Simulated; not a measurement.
## BN (F-43m): ε∞ across the axis, mean against strain, fitted and tested on a withheld row

System: BN (F-43m), 1 B and 1 N in the cell. From the study “BN (F-43m) under uniaxial strain along [110]”.

Method: DFT LDA, scalar-relativistic, plane waves, PAW; PAW set soft_1. Settings shared by all rows: cutoff 420 eV. The PAW files were made for PBE; the program adapts parts of them to the functional of the run, but their partial waves stay those of PBE, an approximation that was not tested in this session. Only the zone centre was solved, so an instability at another wavevector cannot show here.

Stress is positive in compression; energies are extrapolated to zero smearing, and E0 is that at rest; the edges not held and the atoms are relaxed in each cell.

The table, with one value held back:

| strain (%) | ε∞ across the axis, mean |
| --- | --- |
| -4 | 4.6270 |
| -3 | 4.6098 |
| -2 | 4.5940 |
| -1 | 4.5794 |
| 0 | 4.5661 |
| 1 | 4.5541 |
| 2 | 4.5434 |
| 3 | 4.5341 |
| 4 | ? |

Fit the rows given and predict the ε∞ across the axis, mean at strain = 4 %.

**Law.** No simple law fixes how ε∞ follows the strain; it is smooth while the state stays the same, so a cubic is fitted. In symbols, ε∞ = c0 + c1 x + c2 x² + c3 x³, x in %.

**Fit.** Least squares on 8 rows gives c0 = 4.56609, c1 = -0.012647, c2 = 6.5281e-4 and c3 = 2.2727e-6.

| strain (%) | computed | fit | computed − fit |
| --- | --- | --- | --- |
| -4 | 4.6270 | 4.62698 | 0.00002 |
| -3 | 4.6098 | 4.60984 | -0.00004 |
| -2 | 4.5940 | 4.59398 | 0.00002 |
| -1 | 4.5794 | 4.57939 | 0.00001 |
| 0 | 4.5661 | 4.56609 | 0.00001 |
| 1 | 4.5541 | 4.55410 | 0.00000 |
| 2 | 4.5434 | 4.54343 | -0.00003 |
| 3 | 4.5341 | 4.53409 | 0.00001 |

At zero strain ε∞ changes by -0.277 % for each percent of strain.

**Prediction.** At strain = 4 % the law predicts 4.52609. The computed value is 4.5263, 0.00021 above the prediction (under 0.1 % of it). The row lies beyond the fitted rows, so this is an extrapolation. The miss is 9.1 times the rms residual of the fit, 0.00002.

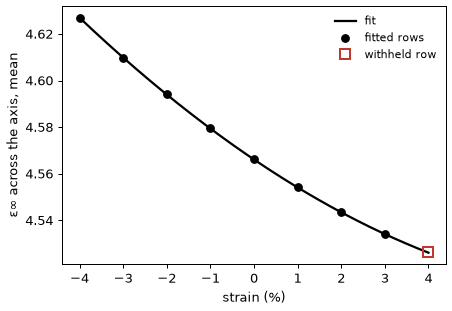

The rows, the fitted law and the withheld row.

Measured cost of this study's runs, whether or not they are used above (LDA, BN, 2 atoms, cutoff 420 eV), all on 4 threads of Arm Neoverse V1, shared host:

| run | k-mesh | runs | wall time |
| --- | --- | --- | --- |
| cell relaxation | 10×10×10 | 1 | 1.3 s |
| cell relaxation | 12×12×12 | 10 | 0.9 to 9.6 s each |
| DFPT phonons | 12×12×12 | 9 | 4 to 19 s each |

[Hosts, paths, dates, database ids (printed as entryN), source tags and the programs' standing remarks are cut or masked in the printed files.]
